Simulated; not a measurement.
# Si_N in Ge₃N₄: formation energy and charge states

Si on an N site (Si_N) in Ge₃N₄ (P6₃/m), in a supercell of 56 atoms, by PBEsol. Formation energies are given with chemical potentials of the pure elements. For N that is the N-rich limit. Other conditions shift all charge states alike, by an amount that depends on the compounds of Si too. Each straight piece belongs to one charge state, whose charge is the slope; dots mark the transition levels.

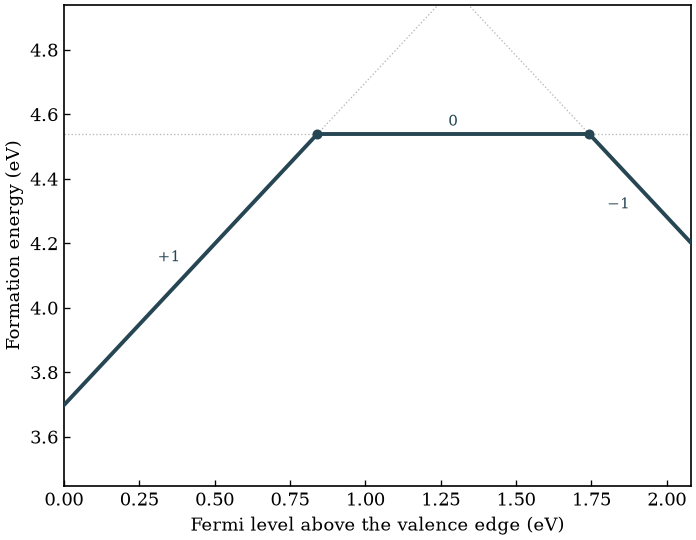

## Read from the plot

1. Which charge state is the lowest with the Fermi level 1.2 eV above the valence edge, and what does the defect cost there?
2. Where is the level ε(+1/0)?

## Answers

1. 0, at 4.54 eV.
2. 0.84 eV above the valence edge, which is 1.24 eV below the conduction edge.

Charge states from +1 to −1 were run. Charged states carry corrections for the periodic images and the potential's zero, of up to 0.17 eV. PBEsol gives a gap of 2.08 eV, probably less than the measured one, and it can misplace deep levels by several tenths of an eV. The chemical potential of Si is that of the pure element; where a compound with the host's elements holds it more firmly, the true limit is lower, which raises all these energies alike and leaves the levels alone. The host's structure is taken as given; whether Ge₃N₄ has it at room conditions isn't tested.

Unless a measurement is named, the values are calculated.

Wall times in the study that this comes from, which may hold more runs than are used here, all on 4 threads of Arm Neoverse V1, shared host:

| run | level | formula | atoms | charge | k-mesh | cutoff | runs | wall time |
| --- | --- | --- | --- | --- | --- | --- | --- | --- |
| relaxation of atoms | PBEsol | SiGe24N31 | 56 | -1 | 1×1×1 | 420 eV | 1 | 2 min |
| relaxation of atoms | PBEsol, spin-polarised | SiGe24N31 | 56 | 0 | 1×1×1 | 420 eV | 1 | 6.1 min |
| relaxation of atoms | PBEsol | SiGe24N31 | 56 | +1 | 1×1×1 | 420 eV | 1 | 3.6 min |
| relaxation of atoms | PBEsol, spin-polarised | SiGe24N31 | 56 | +1 | 1×1×1 | 420 eV | 1 | 9.2 min |
| relaxation of atoms | PBEsol | Ge3N4 | 28 | 0 | 1×1×2 | 420 eV | 1 | 10 s |
| SCF and bands | PBEsol | Ge3N4 | 14 | 0 | 4×4×9 | 420 eV | 2 | 87 to 89 s each |
| SCF, from a saved state | PBEsol | SiGe24N31 | 56 | -1 | 2×2×2 | 420 eV | 1 | 78 s |
| SCF, from a saved state | PBEsol, spin-polarised | SiGe24N31 | 56 | 0 | 2×2×2 | 420 eV | 3 | 2.8 to 3.2 min each |
| SCF and fields at the nuclei, from a saved state | PBEsol, spin-polarised | SiGe24N31 | 56 | 0 | 2×2×2 | 420 eV | 1 | 2.7 min |
| SCF, from a saved state | PBEsol | SiGe24N31 | 56 | +1 | 2×2×2 | 420 eV | 1 | 78 s |
| SCF and fields at the nuclei, from a saved state | PBEsol, spin-polarised | SiGe24N31 | 56 | +1 | 2×2×2 | 420 eV | 1 | 2.6 min |
| SCF | PBEsol | Ge3N4 | 28 | 0 | 2×2×4 | 420 eV | 1 | 19 s |
| place-levels (post-processing) | PBEsol | SiGe24N31 | 56 | 0 | – | – | 1 | 0.5 s |

Each time is that of one step. Some steps read the files of earlier runs, which need not all be listed here.
